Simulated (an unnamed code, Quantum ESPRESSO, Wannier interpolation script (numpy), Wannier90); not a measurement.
# Spin Hall response of AlPt

How well does AlPt turn a charge current into a spin current?

Method: PBEsol, plane waves, spinors with spin–orbit coupling; Wannier interpolation on the unnamed code's states.

### Step 1. Starting point

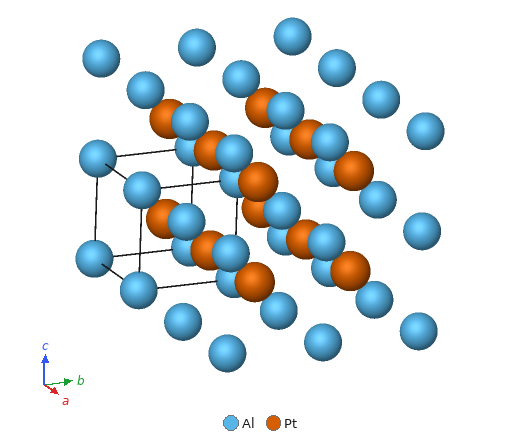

The cell as given, slightly off an axis (aluminium blue, platinum orange). 3×2×2 cells are drawn. Some periodic images of atoms are drawn too.

The cell is taken from the Materials Project. The cell comes from a database of computed structures and need not be a phase that has been made.

### Step 2. SCF on spinors

Without spin–orbit coupling the spin Hall conductivity of a non-magnetic crystal vanishes, so the run uses two-component states. It also sets the energy scale for the windows of the Wannier step. A path through the zone is solved too, as a test for the model.

The input, input.yaml:

```yaml
crystal:
  lattice:
    - [3.091546, 0.0, 0.0]
    - [0.0, 3.091546, 0.0]
    - [0.0, 0.0, 3.091546]
  atoms:
    - { symbol: Al, position: [0.0, 0.0, 0.0] }
    - { symbol: Pt, position: [0.5, 0.5, 0.5] }
kpoints:
  mp_grid: { grid: [7, 7, 7] }
  band_path:
    path:
      - [0.0, 0.0, 0.0]
      - [0.0, 0.5, 0.0]
      - [0.5, 0.5, 0.0]
      - [0.0, 0.0, 0.0]
      - [0.5, 0.5, 0.5]
      - [0.0, 0.5, 0.0]
    npoints: 15
scf:
  occupations: { method: fermi_dirac, width: 0.05 }
  n_extra_bands: 15
  max_iter: 120
  lower_state_search: "off"
hamiltonian:
  xc: pbesol
  pseudopotentials: { kind: paw_fr, paw: { folder: soft_1 }, xc_functional: pbe }
magnetization:
  noncollinear: true
  spin_orbit: true
output:
  write_bands: true
  eigenvalues: true
checkpoint:
  write: ck
```

The run is started by

```
$ dft run input.yaml --threads 4 --pin off --max-ram 9216MiB --backend cpu --events-out ev --progress --plain --runs-dir out
```

Numbers of over 12 decimals in the logs are rounded to 6 here.

What it wrote:

```text
scf.n_extra_bands = 15 over 21 filled bands (N_el = 21.0): the run solves 36 bands
Engine: dft, aarch64-unknown-linux-gnu
Pseudopotentials: kind: paw_fr
Pseudopotential: Al, paw, valence charge 3, recommended cutoff 420 eV (normal), soft_1/Al.paw
Pseudopotential: Pt, paw, valence charge 18, recommended cutoff 420 eV (normal), soft_1/Pt.paw
Functional definition: PBEsol
  exchange = pbesol_x
  correlation = pbesol_c
non-collinear run that drives no moment, with spin-orbit: no starting moment large enough to seed its density (crystal.atoms[].spin), no starting occupations that ask for one, no magnetisation constraint and no magnetic field, so the semilocal B_xc is pinned to zero
Crystal: 2 atoms, lattice volume = 29.548 Å³
Basis set: ecut = 420 eV, 587 PW (Γ)
Bands: 36, of which v1, the nominal top of the filled ones, is band 21 counted from 1 (20 counted from 0)
Symmetry: 48 space group operations + 48 with time reversal
Magnetic group: BNS 221.93 (UNI 1595), of the structure as read, at distance tolerance 3.1e-5 Å
k-points: 20 of 343
Projection manifold: j_resolved (fully-relativistic pseudo-atomic orbitals)
Non-local potential: Al, projectors of the file, resolved by j, l = 0: 2, l = 1: 4, l = 2: 2
Non-local potential: Pt, projectors of the file, resolved by j, l = 0: 3, l = 1: 4, l = 2: 4, l = 3: 2
PAW form: soft (Blöchl's): semilocal exchange-correlation on the pseudo side does not see the compensation charge
PAW frozen core: Al, regenerated for the run's functional, and the local potential with it (the file was generated under x = pbe(κ = 0.804, μ = 0.219515), c = pbe(β = 0.066725))
PAW frozen core: Pt, regenerated for the run's functional, and the local potential with it (the file was generated under x = pbe(κ = 0.804, μ = 0.219515), c = pbe(β = 0.066725))
PAW one-centre angular grid: Al, 110 points (default); XC on 64 Gauss nodes
PAW one-centre angular grid: Pt, 590 points (default); XC on 64 Gauss nodes
Initial density: superposition of atomic densities (chi_scale 0.1, normalization cell, long waves kept (reshape's long-wave potential 0.00 eV rms))
Initial wavefunctions: pseudopotential atomic-orbital guess
Functional: x = pbesol(κ = 0.804, μ = 0.123457), c = pbesol(β = 0.046)
SCF iter   1: F=—  HF=-12946.620601 eV  |F-HF|=—  |Δ(HF+E_count)|=         —  Δρ=9.65e-2  dr2=3.37e0  dr2_m=0.00e0 (ungated)  ethr=3.10e-3  |M|=0.00e0 ∫|m|=0.00e0 μB  |m|>n=0.0e0 m-floor=0.0e0 τ_xc=0.0e0  β_m=0.30  ⟨swp⟩=6.0  Hψ=2149  notcnv=0  defer=40
preconditioner: auto → none  [insulator: Δε(μ)=0.351 eV  Ē_g=12.743 eV  σ=0.050 eV  W_gap=0.85  n_scr=6 (ndim 8)  ℏωp=24.6 eV  f_vac=0.000  D(μ)=0.42/eV (n_scr^D=0)  ε∞_Penn≈4.7]
SCF iter   2: F=—  HF=-12945.811270 eV  |F-HF|=—  |Δ(HF+E_count)|=   8.09e-1  Δρ=2.54e-2  dr2=1.53e-1  dr2_m=0.00e0 (ungated)  ethr=3.10e-3  |M|=0.00e0 ∫|m|=0.00e0 μB  |m|>n=0.0e0 m-floor=0.0e0 τ_xc=0.0e0  β_m=0.30  ⟨swp⟩=2.4  Hψ=672  notcnv=0  defer=164
SCF iter   3: F=—  HF=-12945.772435 eV  |F-HF|=—  |Δ(HF+E_count)|=   3.88e-2  Δρ=1.73e-2  dr2=6.23e-2  dr2_m=0.00e0 (ungated)  ethr=7.30e-4  |M|=0.00e0 ∫|m|=0.00e0 μB  |m|>n=0.0e0 m-floor=0.0e0 τ_xc=0.0e0  β_m=0.56  ⟨swp⟩=2.0  Hψ=408  notcnv=0  defer=168
SCF iter   4: F=—  HF=-12945.745363 eV  |F-HF|=—  |Δ(HF+E_count)|=   2.71e-2  Δρ=4.33e-3  dr2=3.56e-3  dr2_m=0.00e0 (ungated)  ethr=2.97e-4  |M|=0.00e0 ∫|m|=0.00e0 μB  |m|>n=0.0e0 m-floor=0.0e0 τ_xc=0.0e0  β_m=0.73  ⟨swp⟩=2.0  Hψ=356  notcnv=0  defer=170
SCF iter   5: F=—  HF=-12945.743847 eV  |F-HF|=—  |Δ(HF+E_count)|=   1.52e-3  Δρ=4.30e-4  dr2=5.05e-5  dr2_m=0.00e0 (ungated)  ethr=1.69e-5  |M|=0.00e0 ∫|m|=0.00e0 μB  |m|>n=0.0e0 m-floor=0.0e0 τ_xc=0.0e0  β_m=0.71  ⟨swp⟩=1.9  Hψ=365  notcnv=0  defer=170
SCF iter   6: F=—  HF=-12945.743828 eV  |F-HF|=—  |Δ(HF+E_count)|=   1.88e-5  Δρ=3.55e-5  dr2=2.35e-7  dr2_m=0.00e0 (ungated)  ethr=2.40e-7  |M|=0.00e0 ∫|m|=0.00e0 μB  |m|>n=0.0e0 m-floor=0.0e0 τ_xc=0.0e0  β_m=0.84  ⟨swp⟩=2.1  Hψ=430  notcnv=0  defer=170
SCF iter   7: F=-12945.743828 eV  HF=-12945.743828 eV  |F-HF|=3.58e-9  |Δ(HF+E_count)|=   2.23e-8  Δρ=3.31e-6  dr2=4.50e-9  dr2_m=0.00e0 (ungated)  ethr=4.76e-10  |M|=0.00e0 ∫|m|=0.00e0 μB  |m|>n=0.0e0 m-floor=0.0e0 τ_xc=0.0e0  ⟨swp⟩=7.8  Hψ=1561  notcnv=0
SCF 1 converged in 7 iterations: F = -12945.743828 eV  dr2 = 4.50e-9
  greatest PAW one-centre occupation: 1.000 electrons in one spin orbital (limit 2), on the Pt atom at site 1 (counted from 0), in its partial waves of l = 0
NSCF: frozen V_eff on 76 k-points
SCF converged after 7 iterations
Magnetization: |M| = 0.0000 μB,  M = (+0.0000, +0.0000, +0.0000) μB
Absolute magnetization: 0.0000 μB (∫|m|)
  site 0: m = (+0.0000, +0.0000, +0.0000) μB, |m| = 0.0000 μB  (R = 1.10 Å)
  site 1: m = (+0.0000, +0.0000, +0.0000) μB, |m| = 0.0000 μB  (R = 1.10 Å)
Free energy (F): -12945.743828 eV
Harris-Foulkes:  -12945.743828 eV  (|F-HF|=3.58e-9)
Internal energy: -12945.740172 eV  (E = F + TS)
E sigma→0 (E₀):  -12945.742000 eV
Entropy (-TS):   -0.003656 eV (-1.828 meV/atom)
Fermi energy:    16.978610 eV
--- Per-component energies (eV) ---
  E_band       = -228.553649
  E_kinetic    = 608.059031
  E_local      = -2116.820732  (includes V_loc(G=0)·N_el)
  E_nonlocal   = 224.853860
  E_hartree    = 839.435176
  E_xc         = -264.854669
  E_vxc        = -295.896636  (∫ρ·V_xc dr)
  E_paw        = -9834.655888  (= ΣΔE_a)
  E_vpaw       = -327.617342  (= ΣTr[D̂ρ^β])
  E_aug_tail   = 0.000864  (compensation charges beyond the density's cutoff)
  E_ewald      = -2402.069067
  E_core_change = 0.311252  (= ΣΔE_core)
  E_smearing   = -0.003656  (= −TS)
  E_closure    = 0.000000  (closes the sum)
  Σ components = -12945.743828   (vs F -12945.743828, Δ=0.00e0)
--- Band table (eV; the first three rows and the last of 20) ---
  k-point 0: bands = [... 17 lower, 13.9609, 14.7371, 14.7371, 19.9824, 19.9824, 20.9022, 20.9022, 20.9022, ... 11 higher]
  k-point 1: bands = [... 17 lower, 13.8443, 14.5507, 14.5507, 18.8306, 18.8306, 20.9608, 20.9608, 21.5596, ... 11 higher]
  k-point 2: bands = [... 17 lower, 13.4086, 14.4569, 14.4569, 16.7562, 16.7562, 22.4538, 22.4538, 23.1270, ... 11 higher]
  k-point 19: bands = [... 17 lower, 15.0598, 16.5293, 16.5293, 17.9016, 17.9016, 18.5589, 18.5589, 19.2042, ... 11 higher]
```

It took 7.2 s on 4 threads of Arm Neoverse N1, shared host; peak memory 0.38 GiB; 23 s of CPU time.

The column dr2 measures how far the density is from self-consistency, as an energy; F and HF (Harris–Foulkes) agree once it is small.

Numbers from this step:

| Item | Value |
| --- | --- |
| Fermi energy | 16.98 eV |

The run, held to time reversal, converged; its Fermi energy lies at 16.98 eV on this program's zero.

### Step 3. Overlaps and projections

The dense sums are done on a tight-binding model made from this coarse mesh. The frozen window covers the Fermi energy, where the model has to be best; the outer window reaches high to give the trial orbitals states to project on.

Trial orbitals: Al 3s, Al 3p, Pt 6s, Pt 6p and Pt 5d (26 spinor functions). The windows are counted from the Fermi energy of the run before: outer to 41.3 eV above it, frozen to 3.0 eV.

input.yaml, the sections that differ from step 2:

```yaml
kpoints:
  mp_grid: { grid: [7, 7, 7] }
checkpoint:
  read: ck
output:
  wannier:
    kmesh: [5, 5, 5]
    projections:
      - { species: Al, l: s, shell: 3 }
      - { species: Al, l: p, shell: 3 }
      - { species: Pt, l: s, shell: 6 }
      - { species: Pt, l: p, shell: 6 }
      - { species: Pt, l: d, shell: 5 }
    seedname: w
    disentanglement: { window: [5.09, 58.3], frozen_window: [5.09, 19.98] }
# crystal, scf, hamiltonian, magnetization: as in step 2
```

What it wrote:

```text
Pt: the file doesn't list 6p, so it is added from the neutral free atom; the dataset's partial waves leave at most 1.8e-2 of an orbital's norm unspanned inside its sphere
[...]
Crystal: 2 atoms, lattice volume = 29.548 Å³
Basis set: ecut = 420 eV, 587 PW (Γ)
Bands: 36, of which v1, the nominal top of the filled ones, is band 21 counted from 1 (20 counted from 0)
[... 1 set-up line left out ...]
[...]
k-points: 20 of 343
Projection manifold: j_resolved (fully-relativistic pseudo-atomic orbitals)
[...]
Stability of the state it starts from, as read at its close in the noncollinear treatment: not read negative (Ritz values of 1 − χ₀K, real part plus size of imaginary part, from 0.95 to 1.1, by its mixing steps under the symmetry group of the SCF that read it)
[...]
iter 1 solved again at ethr=1.11e-6 eV; its pass at ethr=3.10e-3 eV (dr2=2.33e-4 eV) is discarded
SCF iter   1: F=—  HF=-12945.743829 eV  |F-HF|=—  |Δ(HF+E_count)|=         —  Δρ=2.88e-6  dr2=3.89e-9  dr2_m=0.00e0 (ungated)  ethr=1.11e-6  |M|=0.00e0 ∫|m|=0.00e0 μB  |m|>n=0.0e0 m-floor=0.0e0 τ_xc=0.0e0  β_m=0.30  ⟨swp⟩=3.4  Hψ=3027  notcnv=0
eigensolver tolerance schedule: the retry pair's looser diagonalisation over-reported the residual by 59919.33 of it (diagonalisation noise at an unbounded share of the residual, at the tolerance the schedule requests for it); recorded, not acted on — ethr = c·dr2/N_el stays at c = 1.0e-1
[...]
SCF iter   2: F=—  HF=-12945.743828 eV  |F-HF|=—  |Δ(HF+E_count)|=   5.63e-7  Δρ=1.82e-6  dr2=6.55e-10  dr2_m=0.00e0 (ungated)  ethr=1.85e-11  |M|=0.00e0 ∫|m|=0.00e0 μB  |m|>n=0.0e0 m-floor=0.0e0 τ_xc=0.0e0  β_m=0.34  ⟨swp⟩=6.0  Hψ=1219  notcnv=0
SCF iter   3: F=-12945.743828 eV  HF=-12945.743828 eV  |F-HF|=1.00e-10  |Δ(HF+E_count)|=  2.07e-10  Δρ=1.01e-6  dr2=1.93e-10  dr2_m=0.00e0 (ungated)  ethr=3.12e-12  |M|=0.00e0 ∫|m|=0.00e0 μB  |m|>n=0.0e0 m-floor=0.0e0 τ_xc=0.0e0  ⟨swp⟩=1.0  Hψ=809  notcnv=0
SCF 1 converged in 3 iterations: F = -12945.743828 eV  dr2 = 1.93e-10
[...]
NSCF: frozen V_eff on 12 k-points
WARN: eigensolver did not converge (k=0): 2 band(s) unlocked after 20 sweeps at ethr=2.62e-12 eV (storage-precision floor; scheduled 1.00e-12 eV) (lowest unlocked band 32, counted from 0; max residual 1.21e-5 eV among the unlocked bands, 1.21e-5 eV over every band; other slots of this pass that fall short are told together in one closing line; warning suppressed until the next SCF loop or pass starts)
WARN: eigensolver did not converge in 2 slots of this pass, the one above among them; of largest residual over every band (k=0): 2 band(s) unlocked (lowest unlocked band 32, counted from 0; max residual 1.21e-5 eV among the unlocked bands, 1.21e-5 eV over every band); of lowest unlocked band (k=0): band 32
the Wannier pass solved 12 of the 125 points of its mesh, and has the states at the others by symmetry: states obtained by the crystal's operations at points that were solved too leave a residual of 3.72e-13 eV (read by the count's bands and the next), within 5.56e-6 eV
[...]
SCF converged after 3 iterations
Magnetization: |M| = 0.0000 μB,  M = (+0.0000, +0.0000, +0.0000) μB
Absolute magnetization: 0.0000 μB (∫|m|)
  site 0: m = (+0.0000, +0.0000, +0.0000) μB, |m| = 0.0000 μB  (R = 1.10 Å)
  site 1: m = (+0.0000, +0.0000, +0.0000) μB, |m| = 0.0000 μB  (R = 1.10 Å)
Free energy (F): -12945.743828 eV
[...]
Internal energy: -12945.740172 eV  (E = F + TS)
E sigma→0 (E₀):  -12945.742000 eV
Entropy (-TS):   -0.003656 eV (-1.828 meV/atom)
Fermi energy:    16.978630 eV
[...]
--- Band table (eV; the first three rows and the last of 20) ---
  k-point 0: bands = [... 17 lower, 13.9610, 14.7372, 14.7372, 19.9824, 19.9824, 20.9022, 20.9022, 20.9022, ... 11 higher]
  k-point 1: bands = [... 17 lower, 13.8444, 14.5507, 14.5507, 18.8306, 18.8306, 20.9608, 20.9608, 21.5596, ... 11 higher]
  k-point 2: bands = [... 17 lower, 13.4086, 14.4570, 14.4570, 16.7562, 16.7562, 22.4538, 22.4538, 23.1270, ... 11 higher]
  k-point 19: bands = [... 17 lower, 15.0599, 16.5293, 16.5293, 17.9016, 17.9016, 18.5589, 18.5589, 19.2042, ... 11 higher]
```

Run time: 16 s. Hardware: 4 threads; peak memory 0.62 GiB; 47 s of CPU time.

The run warns that some states missed the solver's threshold; the test on the path below shows whether that reached the model.

The run wrote the overlaps, projections and energies for the next step.

### Step 4. Berry-phase sums

The spin Berry curvature peaks sharply where spin–orbit coupling splits states near the Fermi energy, so the sum is repeated on finer meshes, and a temperature smooths the occupation step.

A script picks the subspace from the projections, lowers the spread by a short descent, and takes spin and orbital operators from the orthonormalised projections. Pairs of states closer than 0.02 eV are damped in the spin and orbital sums (the key broadening serves the optics alone). Meshes are rounded to multiples of the Wannier mesh, and the results are averaged over the point group, which imposes its zeros and equalities. The tops of the windows are set anew from the energies on the Wannier mesh. 

The input, berry.in:

```
seed = w
model = projections
fermi_energy = 16.97861
temperature = 300
threads = 4
electrons = 13
meshes = 30 30 30  70 70 70  100 100 100
reduce_mesh = true
outer_window = 5.09 57.46
frozen_window = 5.09 19.98
subspace_iterations = 15
spread_steps = 150
start = atomic
broadening = 0.2
bands_file = bands.tsv
path = 0 0 0  0 0.5 0  0.5 0.5 0  0 0 0  0.5 0.5 0.5  0 0.5 0
check_window = 1.5
```

The run is started by

```
$ python berry.py berry.in
```

What it wrote:

```text
Wannier interpolation of Berry-phase quantities

 bands 76, functions 26, k-points 125 (5 5 5), neighbours 6
 states in the outer window: 56 to 66; frozen: 12 to 18
 subspace: Omega_I = 21.5020 A^2 after 15 iterations; least singular value of the projections 9.47e-02; spread descent 49 steps; share on the trial orbitals 0.9867
 total spread 35.8067 A^2
   n      centre (A)                     spread (A^2)
   1    0.0000    0.0000    0.0000     1.3802
   2    0.0000    0.0000    0.0000     1.3802
   3    0.0000    0.0000    0.0000     1.4216
   4    0.0000    0.0000    0.0000     1.4216
   5    0.0000    0.0000    0.0000     1.4217
   6    0.0000    0.0000    0.0000     1.4217
[...]
sums are averaged over 96 operations of the point group (48 with time reversal)
 Fermi level of the model for 13 electrons at 300 K: 16.7556 eV (-223 meV from the typed one)

 bands on the path within 1.5 eV of the Fermi level: miss against the run's own, r.m.s. 58.4 meV, largest 189 meV (302 levels)
 model ready after 18 s

 anomalous Hall conductivity at the Fermi level (S/cm)
   mesh            T = 0: yz          zx          xy    |  T: yz          zx          xy       seconds   points summed
   30   30   30          0.0         0.0         0.0  |         0.0         0.0         0.0      16.9     27000
   70   70   70          0.0         0.0         0.0  |         0.0         0.0         0.0      13.0     15000
  100  100  100          0.0         0.0         0.0  |         0.0         0.0         0.0      22.6     35750
 mesh 30 30 30: spin Hall z:xy x:yz y:zx     439.4     439.4     439.4; orbital    -320.3    -320.3    -320.3; Nernst   0.000   0.000   0.000
 mesh 70 70 70: spin Hall z:xy x:yz y:zx     430.6     430.6     430.6; orbital    -304.8    -304.8    -304.8; Nernst   0.000   0.000   0.000
 mesh 100 100 100: spin Hall z:xy x:yz y:zx     430.1     430.1     430.1; orbital    -304.2    -304.2    -304.2; Nernst   0.000   0.000   0.000
 largest part removed by the averaging on the shifted mesh 30 30 30 (noise of model and mesh): ahc 0, shc 12, ohc 48

 at the Fermi level, T = 300 K: states below 13.000, density of states 0.761 /eV a cell
[...]
plasma energies xx yy zz (eV):    7.248    7.248    7.248
[...]
spin Hall conductivity ((hbar/e) S/cm); rows current, columns field
   x         0.0        0.0        0.0
             0.0        0.0      430.1
             0.0     -430.1        0.0
   y         0.0        0.0     -430.1
             0.0        0.0        0.0
           430.1        0.0        0.0
   z         0.0      430.1        0.0
          -430.1        0.0        0.0
             0.0        0.0        0.0
 orbital (atom-centred) Hall conductivity ((hbar/e) S/cm); rows current, columns field
   x         0.0        0.0        0.0
             0.0        0.0     -304.2
             0.0      304.2        0.0
   y         0.0        0.0      304.2
             0.0        0.0        0.0
          -304.2        0.0        0.0
   z         0.0     -304.2        0.0
           304.2        0.0        0.0
             0.0        0.0        0.0
[...]
done after 70 s
```

Wall time 71 s (4 threads); peak memory 0.38 GiB.

The model misses the run's bands near the Fermi energy by more than 50 meV r.m.s. or 400 meV, so its sums are not taken as properties.

Numbers from this step:

```yaml
least_singular_value_of_the_projections: 0.09474
miss_along_the_path_near_the_fermi_energy_r_m_s: 0.05839 eV
miss_along_the_path_near_the_fermi_energy_largest: 0.1886 eV
```

### Step 5. Outcome

- Hall conductivities: none obtained

In words: No Hall value is taken from this chain: the model missed its limits, as told above.

[Logs and program files are shortened in this print: banners, set-up blocks, solver, clock and traceback lines can be left out without a mark of their own.]

[Logs are printed without paths, hosts, clocks, repeated set-up lines and the standing remarks that a program may print on its own settings, such as how far it seeks lower states.]

[Hosts, paths, dates, database ids (printed as entryN), source tags and the programs' standing remarks are cut or masked in the printed files.]

[Where a cell is said to come from a database of computed structures, the database is the Materials Project.]

[Lattice constants of own cells that a recipe calls measured were typed without a cited source.]

[This study's Quantum ESPRESSO runs used version 7.5.]
